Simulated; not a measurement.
# Formation energy of V_Br in CsBr

A Br vacancy (V_Br) in CsBr (Pm3̄m), in a supercell of 54 atoms, by r²SCAN, at geometries from PBEsol. Zero on the horizontal axis is the valence edge.

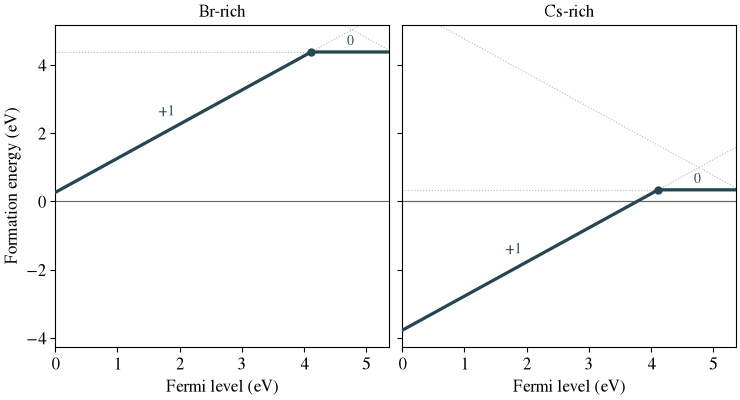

From the valence edge to the conduction edge the lowest charge state goes +1 → 0. The transition level is ε(+1/0) = 4.12 eV above the valence edge. ε(0/−1) lies less than 0.2 eV outside the gap, too little to rule it out inside. Going from Br-rich to Cs-rich conditions lowers all formation energies by 4.04 eV and leaves the transition levels where they are. Dotted lines continue the other charge states. Under Cs-rich conditions the energy falls below zero for some positions of the Fermi level, where the crystal would take up the defect by itself. Compounds other than the host aren't considered in these limits. Charge states from +1 to −1 were run. Charged states carry corrections for the periodic images and the potential's zero, of up to 0.29 eV. The gap is 5.36 eV in r²SCAN, as a rule still less than the measured one.

Values given without a source come from calculations.

Measured cost of this study's runs, whether or not they are used above, all on 4 threads of Arm Neoverse V2, shared host:

| run | level | formula | atoms | charge | k-mesh | cutoff | wall time |
| --- | --- | --- | --- | --- | --- | --- | --- |
| SCF | r2SCAN | Cs27Br26 | 53 | -1 | 1×1×1 | 500 eV | 85 s |
| SCF and fields at the nuclei | r2SCAN, spin-polarised | Cs27Br26 | 53 | 0 | 1×1×1 | 500 eV | 3.6 min |
| SCF | r2SCAN | Cs27Br26 | 53 | +1 | 1×1×1 | 500 eV | 84 s |
| SCF and fields at the nuclei | r2SCAN, spin-polarised | Cs27Br26 | 53 | -1 | 1×1×1 | 500 eV | 5.3 min |
| SCF and bands | r2SCAN | CsBr | 2 | 0 | 3×3×3 | 500 eV | 2.6 s |
| place-levels (post-processing) | r2SCAN | Cs27Br26 | 53 | 0 | – | – | 0.2 s |

Each time is that of one step. Some steps read the files of earlier runs, which need not all be listed here.
